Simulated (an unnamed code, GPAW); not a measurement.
**WSO (model structure): what the settings do to the optical spectrum**

How far do the settings move the optical read-outs of WSO (model structure)? The cell was made here by substitution or stacking, whether or not such a phase is known. The cell is first relaxed with the unnamed code.

Main program and level: GPAW 26.7.0; DFT, LDA, plane-wave PAW (GPAW data sets), scalar-relativistic, RPA, optical limit.

### 1. The starting structure

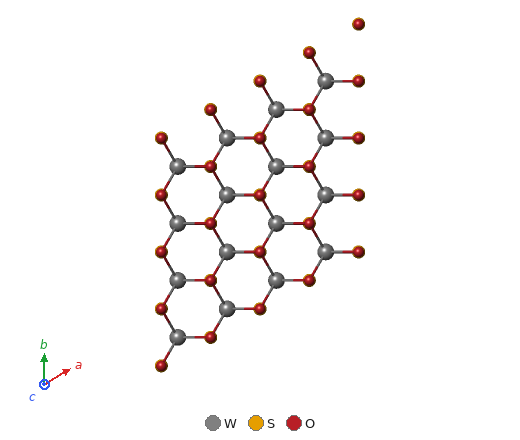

Start, viewed from above; tungsten grey, sulfur orange, oxygen red. 4×4×1 cells are drawn. Bonds to atoms that aren't drawn are left out. Some periodic images of atoms are drawn too.

The cell holds 3 atoms: 1 W, 1 S and 1 O. Its edges and angles: a = 2.860 Å, b = 2.860 Å, c = 29.470 Å, α = 90.0°, β = 90.0°, γ = 60.0°. The S of the upper face replaced by O in a single layer of WS2. Vacuum lies along c. The height across the vacuum is the one that the program set for its solve, not the one typed.

### 2. Relaxation

Spectra hang on bond lengths, so the cell is first brought to its minimum.

This step: DFT, LDA, plane-wave PAW, default files, scalar-relativistic, relaxation (unnamed code).

File input.yaml:

```yaml
crystal:
  lattice:
    - [2.8600274251, 0.0, 0.0]
    - [1.4300137125, 2.4768564056, 0.0]
    - [0.0, 0.0, 19.130357]
  atoms:
    - { symbol: W, position: [0.3333333333, 0.3333333333, 0.49911008] }
    - { symbol: S, position: [0.0, 0.0, 0.4259033] }
    - { symbol: O, position: [0.0, 0.0, 0.5740967] }
  periodic: [true, true, false]
kpoints:
  mp_grid: { grid: [9, 9, 1] }
scf:
  occupations: { method: fermi_dirac, width: 0.05 }
hamiltonian:
  xc: lda
output:
  forces: true
  stress: true
  write_density: true
  write_potential: true
  elf: true
  volumetric_format: npy
relax:
  f_tol: 0.02
  max_steps: 50
  cell: {}
```

Run with:

```
> dft run input.yaml --threads 1 --pin off --max-ram 4096MiB --backend cpu --events-out ev --progress --plain --runs-dir out
```

Numbers of over 12 decimals in the logs are rounded to 6 here.

The program printed:

```text
[...]
cell:  # Å, volume = 222.7474 Å³
    - [2.954276, 2.981876283014375e-11, 0]
    - [1.477138, 2.558478, 0]
    - [0, 0, 29.469985]
  atoms:
    - { symbol: W, position: [0.333333, 0.333333, 0.329815] }
    - { symbol: S, position: [-3.317760463490784e-17, 1.130782710290298e-17, 0.274704] }
    - { symbol: O, position: [-3.618858951438903e-17, 1.1307827102902967e-17, 0.368624] }
[key lines of the parts left out:]
SCF converged after 7 iterations
Free energy (F): -11556.156397 eV
Fermi energy:    -5.047226 eV
P = ½ c Tr σ = -0.0007 N/m
```

Run time: 39 s. Hardware: 1 thread of Arm Neoverse V2, shared host; peak memory 0.38 GiB.

With the open boundary the program solves in a cell lengthened to 29.5 Å along the normal; volumes below are of that cell.

Relaxation path:

```csv
step,energy less that of the first step (eV),largest force component (eV/Å),volume (Å³)
1,0.0000,12.2431,208.76
2,-1.6313,1.5443,219.47
3,-1.6758,0.2648,223.58
4,-1.6783,0.0415,222.21
5,-1.6782,0.0095,222.43
6*,-1.6882,0.0122,222.43
7,-1.6881,0.0045,222.75
8*,-1.6882,0.0045,222.75
```

Relaxation steps marked * repeat the geometry before them on a plane-wave basis chosen anew for their cell, so energy and pressure can jump there.

Forces are held to the 6 operations that the run works with; a distortion that breaks them can't arise in this run.

```csv
cell as run,before,after,change
a (Å),2.860,2.954,+3.3 %
b (Å),2.860,2.954,+3.3 %
```

The atoms that moved most (Å, along periodic axes as changes of fractional coordinates times the final cell, across vacuum about the mean position):

```csv
atom,dx,dy,dz,length
W1,0.000,0.000,0.171,0.171
O3,0.000,0.000,-0.119,0.119
S2,0.000,0.000,-0.052,0.052
```

The relaxed structure:

```xyz
3
Lattice="2.9543 0.0000 0.0000 1.4771 2.5585 0.0000 0.0000 0.0000 29.4700" Properties=species:S:1:pos:R:3
W     1.4771    0.8528    9.7197
S     0.0000    0.0000    8.0955
O     0.0000    0.0000   10.8633
```

The relaxation ends with a largest force component of 0.0045 eV/Å.

### 3. Ground state

First the ground state: is it a metal or has it a gap?

This step: DFT, LDA, plane-wave PAW (GPAW data sets), scalar-relativistic, ground state (GPAW 26.7.0).

The cell differs from the one that the last finished run ended in (c 29.470 → 19.130 Å).

File gs.py:

```python
from ase import Atoms
from ase.dft.bandgap import bandgap
from gpaw import GPAW, PW, FermiDirac

atoms = Atoms(['W', 'S', 'O'],
              cell=[[2.954275840789, 0.000000000000, 0.000000000000],
                    [1.477137920394, 2.558477927910, 0.000000000000],
                    [0.000000000000, 0.000000000000, 19.130357000000]],
              scaled_positions=[[0.333333333333, 0.333333333333, 0.512557018500],
                                [1.000000000000, 0.000000000000, 0.427658983000],
                                [1.000000000000, 0.000000000000, 0.572341017000]],
              pbc=[True, True, False])
atoms.calc = GPAW(mode=PW(400), xc='LDA', kpts={'size': (9, 9, 1), 'gamma': True},
                  occupations=FermiDirac(0.05), maxiter=150, txt='gs.txt')
print('energy (eV)', atoms.get_potential_energy())
print('Fermi level (eV)', atoms.calc.get_fermi_level())
print('valence electrons', atoms.calc.get_number_of_electrons())
print('gap (eV)', bandgap(atoms.calc, output=None)[0])
print('direct gap (eV)', bandgap(atoms.calc, direct=True, output=None)[0])
atoms.calc.write('gs.gpw')
```

Run with:

```
> OMP_NUM_THREADS=1 python gs.py
```

The program printed:

```text
__  _  _
 | _ |_)|_||  |
 |__||  | ||/\| - 26.7.0

Versions:
  Python: 3.12.14
  ASE:    3.29.0
  Numpy:  2.5.5
  Scipy:  1.18.1
  Libxc:  7.0.0

Input parameters:
  mode=PW(ecut=400.0),
  kpts=MonkhorstPack(size=(9, 9, 1), gamma=True),
  maxiter=150,
  occupations=Occupations(name='fermi-dirac', width=0.05, fixmagmom=False),
  xc=XC(name='LDA')

Diagonalizing LCAO Hamiltonian
Converting LCAO to pw mode

          O
[...]
|         18 |         3.398 |     0.000 |
|         19 |         4.311 |     0.000 |

Gap: 1.671 eV
Transition (v -> c):
  (s=0, k=0, n=12, [0.00, 0.00, 0.00]) -> (s=0, k=4, n=13, [0.33, -0.33, 0.00])
Direct/indirect transitions are different
Direct gap: 2.503 eV
Transition at: (s=0, k=0, n=12, [0.00, 0.00, 0.00])
vacuum-level: 4.304  # V

--- standard output ---
energy (eV) -25.646997
Fermi level (eV) -0.706190
valence electrons 26.0
gap (eV) 1.670899
direct gap (eV) 2.503030
[key lines of the parts left out:]
Converged in 14 steps
Free energy:     -25.646997
dipole moment: (-30.286342, -17.485828, -0.086912)  # |e|*Ang
```

Numbers from this step:

| Item | Value |
| --- | --- |
| energy | -25.65 eV |
| Fermi energy | -0.7062 eV |
| gap on the k-mesh | 1.671 eV |
| direct gap on the mesh | 2.503 eV |
| electrons | 26 |

There is a gap, 1.67 eV on this mesh (points off the mesh can give less), so no carriers' term is needed.

### 4. Bands for the response

At the fixed density, many empty bands are solved on the mesh of the response, since the spectrum sums over them.

This step: DFT, LDA, plane-wave PAW (GPAW data sets), scalar-relativistic, bands at fixed density (GPAW 26.7.0).

File nscf.py:

```python
from ase.dft.bandgap import bandgap
from gpaw import GPAW, FermiDirac

calc = GPAW('gs.gpw').fixed_density(kpts={'size': (30, 30, 1), 'gamma': True}, nbands=49, convergence={'bands': 43},
                                    occupations=FermiDirac(0.001), txt='nscf.txt')
print('gap (eV)', bandgap(calc, output=None)[0])
print('direct gap (eV)', bandgap(calc, direct=True, output=None)[0])
print('top band over the Fermi level (eV)', min(calc.get_eigenvalues(kpt=k)[42] for k in range(len(calc.get_ibz_k_points()))) - calc.get_fermi_level())
calc.write('full.gpw', mode='all')
```

Run with:

```
> OMP_NUM_THREADS=1 python nscf.py
```

The program printed:

```text
Diagonalizing LCAO Hamiltonian
Converting LCAO to pw mode
convergence criteria:
- Maximum integral of absolute [eigenst]ate change: 4e-08 eV^2 / valence electron
maximum number of iterations: 150

SCF iterations
|iter     |      energy | eigst |  dens |
|iter:   1||             | +3.26 |       |
|iter:   2||             | +1.89 |       |
|iter:   3||             | +0.88 |       |
[...]
|iter:  13||             | -6.66 |       |
|iter:  14||             | -7.20 |       |
|iter:  15||             | -7.71c|       |
SCF steps: 15
  __  _  _
 | _ |_)|_||  |
 |__||  | ||/\| - 26.7.0

Versions:
  Python: 3.12.14
  ASE:    3.29.0
  Numpy:  2.5.5
  Scipy:  1.18.1
  Libxc:  7.0.0

Input parameters:
  mode=PW(ecut=400.0),
  convergence={'bands': 43},
  gpts=array([14, 14, 90]),
  kpts=MonkhorstPack(size=(30, 30, 1), gamma=True),
  maxiter=150,
  nbands=49,
  occupations=Occupations(name='fermi-dirac', width=0.001, fixmagmom=False),
  parallel={},
  xc=XC(name='LDA')

--- standard output ---
gap (eV) 1.670899
direct gap (eV) 2.476425
top band over the Fermi level (eV) 17.816796
```

Read-outs, printed or worked out from the files:

- direct gap on the mesh: 2.476 eV

### 5. Dielectric function, RPA

Local fields let the induced charge screen the field inside the cell, which as a rule lowers ε, most along directions where the density is uneven.

This step: DFT, LDA, plane-wave PAW (GPAW data sets), scalar-relativistic, RPA, optical limit (GPAW 26.7.0).

File df.py:

```python
from gpaw.response.df import DielectricFunction

df = DielectricFunction('full.gpw', frequencies={'type': 'nonlinear', 'domega0': 0.03, 'omega2': 8},
                        ecut=50,
                        eta=0.1,
                        nbands=43,
                        truncation='2D',
                        txt='df.txt')
for direction in ['x', 'z']:
    df.get_polarizability(xc='RPA', direction=direction, filename=f'df_{direction}.csv')
```

Run with:

```
> OMP_NUM_THREADS=1 python df.py
```

The program printed:

```text
Using integrator: PointIntegrator
NonLinearFrequencyDescriptor(from 0.000 to 100.485 eV, 541 points)
Nonperiodic BCs:  [False False  True]
Using integrator: PointIntegrator
NonLinearFrequencyDescriptor(from 0.000 to 100.485 eV, 541 points)
Nonperiodic BCs:  [False False  True]

Calculating chi0 body with:
    Ground state adapter containing:
    Number of spins: 1
    Number of kpoints: 900
    Number of irreducible kpoints: 91
    Number of completely occupied states: 13
    Number of partially occupied states: 13

    Linear response parametrization:
    q_c: [0.0, 0.0, 0.0]
[...]
Calculating chi0 optical extensions with:
    Ground state adapter containing:
    Number of spins: 1
    Number of kpoints: 900
    Number of irreducible kpoints: 91
    Number of completely occupied states: 13
    Number of partially occupied states: 13

    Linear response parametrization:
    Number of frequency points: 541
    Planewave cutoff: 50.0
    Number of bands: 43
    Number of planewaves: 125
    Broadening (eta): 0.1
Integrating chi0 head and wings.

Symmetries of q_c:
    Direct symmetries (Uq -> q): 6
    Indirect symmetries (TUq -> q): 6
In total 12 allowed symmetries.

91 groups of equivalent kpoints. 89.888889% reduction.

Integral kind: spectral function wings
```

Numbers from this step:

* static polarisability along x: 4.430 Å
* strongest absorbance peak: 5.150 eV
* peak absorbance: 22.15 %

The absorbance of the free sheet, E ∥ x has structure finer than the step of the table below, so its rows give means over 1 eV, whole bins alone (the curve runs from 0 to 15.0 eV). Peaks (eV: height): 3.5: 12.7, 4.5: 17.1, 5.2: 22.1, 9.0: 14.6.

Values under the direct gap are tails of Lorentzian lines. Absorbance of the free sheet, E ∥ x against photon energy; means over each step:

```csv
photon energy (eV),"absorbance of the free sheet, E ∥ x (%)"
1,0.0447
2,0.681
3,8.68
4,10.7
5,17.3
6,14.0
7,10.0
8,11.6
9,13.2
10,9.75
11,8.77
12,8.41
13,6.49
14,5.64
```

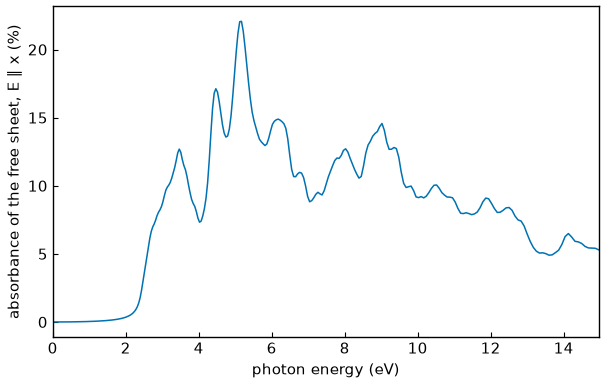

Absorbance of the free sheet, E ∥ x, plotted against photon energy.

### 6. Tetrahedron sum

Another way to do the sum over the zone.

Changes to df.py since step 5:

```diff
@@ -7,4 +7,5 @@
                         truncation='2D',
+                        integrationmode='tetrahedron integration',
                         txt='df.txt')
-for direction in ['x', 'z']:
+for direction in ['x']:
     df.get_polarizability(xc='RPA', direction=direction, filename=f'df_{direction}.csv')
```

Run with:

```
> OMP_NUM_THREADS=1 python df.py
```

The program printed:

```text
Using integrator: TetrahedronIntegrator
NonLinearFrequencyDescriptor(from 0.000 to 100.485 eV, 541 points)
Nonperiodic BCs:  [False False  True]
Using integrator: TetrahedronIntegrator
NonLinearFrequencyDescriptor(from 0.000 to 100.485 eV, 541 points)
Nonperiodic BCs:  [False False  True]

Calculating chi0 body with:
    Ground state adapter containing:
    Number of spins: 1
    Number of kpoints: 900
    Number of irreducible kpoints: 91
    Number of completely occupied states: 13
    Number of partially occupied states: 13

    Linear response parametrization:
[...]
91 groups of equivalent kpoints. 89.888889% reduction.

Calculating chi0 optical extensions with:
    Ground state adapter containing:
    Number of spins: 1
    Number of kpoints: 900
    Number of irreducible kpoints: 91
    Number of completely occupied states: 13
    Number of partially occupied states: 13

    Linear response parametrization:
    Number of frequency points: 541
    Planewave cutoff: 50.0
    Number of bands: 43
    Number of planewaves: 125
    Broadening (eta): 0.1
Integrating chi0 head and wings.

Symmetries of q_c:
    Direct symmetries (Uq -> q): 6
    Indirect symmetries (TUq -> q): 6
In total 12 allowed symmetries.

91 groups of equivalent kpoints. 89.888889% reduction.
```

Read-outs, printed or worked out from the files:

* static polarisability along x: 4.400 Å
* strongest absorbance peak: 5.153 eV
* peak absorbance: 21.16 %

The tetrahedron sum gives smoother curves; where it departs from the point sum, at least one of the two isn't converged on this mesh.

The absorbance of the free sheet has structure finer than the step of the table below, so its rows give means over 1 eV, whole bins alone (the curve runs from 0 to 15.0 eV). Peaks (eV: height): base run 3.5: 12.7, 4.5: 17.1, 5.2: 22.1, 9.0: 14.6; tetrahedron sum 3.5: 13.7, 4.4: 16.0, 5.2: 21.1, 9.0: 14.3.

The runs together. Table of absorbance of the free sheet by photon energy; means over each step:

```csv
photon energy (eV),base run (%),tetrahedron sum (%)
1,0.0447,0.0440
2,0.681,0.587
3,8.68,8.98
4,10.7,10.8
5,17.3,16.3
6,14.0,14.1
7,10.0,10.4
8,11.6,11.8
9,13.2,12.7
10,9.75,9.63
11,8.77,8.71
12,8.41,8.25
13,6.49,6.55
14,5.64,5.54
```

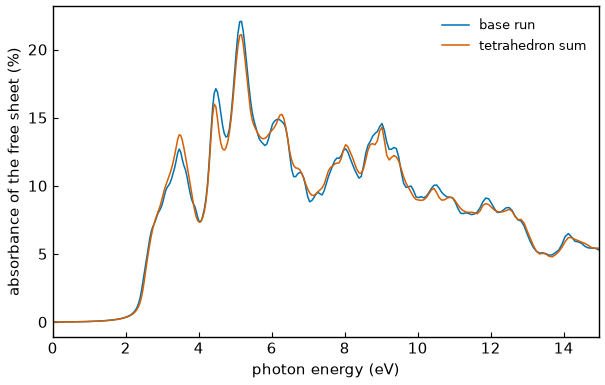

Absorbance of the free sheet against photon energy.

The static polarisability goes from 4.43 to 4.40 Å and the strongest peak stays at 5.15 eV.

### 7. Local-field cutoff, 15 eV

Local fields come from the short-wavelength part of the response; the cutoff sets how many plane waves describe it.

File df.py:

```python
from gpaw.response.df import DielectricFunction

df = DielectricFunction('full.gpw', frequencies={'type': 'nonlinear', 'domega0': 0.03, 'omega2': 8},
                        ecut=15,
                        eta=0.1,
                        nbands=43,
                        truncation='2D',
                        txt='df.txt')
for direction in ['z']:
    df.get_polarizability(xc='RPA', direction=direction, filename=f'df_{direction}.csv')
```

Run with:

```
> OMP_NUM_THREADS=1 python df.py
```

The program printed:

```text
Using integrator: PointIntegrator
NonLinearFrequencyDescriptor(from 0.000 to 100.485 eV, 541 points)
Nonperiodic BCs:  [False False  True]
Using integrator: PointIntegrator
NonLinearFrequencyDescriptor(from 0.000 to 100.485 eV, 541 points)
Nonperiodic BCs:  [False False  True]

Calculating chi0 body with:
    Ground state adapter containing:
    Number of spins: 1
    Number of kpoints: 900
    Number of irreducible kpoints: 91
    Number of completely occupied states: 13
    Number of partially occupied states: 13

    Linear response parametrization:
    q_c: [0.0, 0.0, 0.0]
[...]
Calculating chi0 optical extensions with:
    Ground state adapter containing:
    Number of spins: 1
    Number of kpoints: 900
    Number of irreducible kpoints: 91
    Number of completely occupied states: 13
    Number of partially occupied states: 13

    Linear response parametrization:
    Number of frequency points: 541
    Planewave cutoff: 15.0
    Number of bands: 43
    Number of planewaves: 13
    Broadening (eta): 0.1
Integrating chi0 head and wings.

Symmetries of q_c:
    Direct symmetries (Uq -> q): 6
    Indirect symmetries (TUq -> q): 6
In total 12 allowed symmetries.

91 groups of equivalent kpoints. 89.888889% reduction.

Integral kind: spectral function wings
```

The local-field cutoff is low, so local fields may not be converged.

The Im polarisability per area has structure finer than the step of the table below, so its rows give means over 1 eV, whole bins alone (the curve runs from 0 to 15.0 eV). Peaks (eV: height): base run 5.2: 0.0368, 10.4: 0.0834, 13.6: 0.143; local-field cutoff, 15 eV 5.2: 0.0433, 10.4: 0.0825, 13.5: 0.132.

The runs together. The Im polarisability per area by photon energy; means over each step:

```csv
photon energy (eV),base run (Å),"local-field cutoff, 15 eV (Å)"
1,2.1e-4,2.1e-4
2,5.9e-4,6.0e-4
3,0.00224,0.00237
4,0.00696,0.00745
5,0.0207,0.0231
6,0.0203,0.0204
7,0.0224,0.0219
8,0.0393,0.0373
9,0.0535,0.0536
10,0.0697,0.0692
11,0.0720,0.0744
12,0.0633,0.0782
13,0.111,0.105
14,0.131,0.123
```

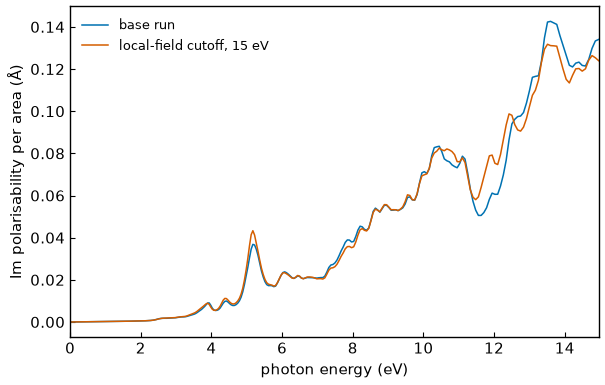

Im polarisability per area against photon energy.

[end of part 1 of 2]

[Machine, clock and banner lines and Python warnings are left out of the logs.]

[Logs are printed without paths, hosts, clocks, repeated set-up lines and the standing remarks that a program may print on its own settings, such as how far it seeks lower states.]

[Hosts, paths, dates, database ids (printed as entryN), source tags and the programs' standing remarks are cut or masked in the printed files.]
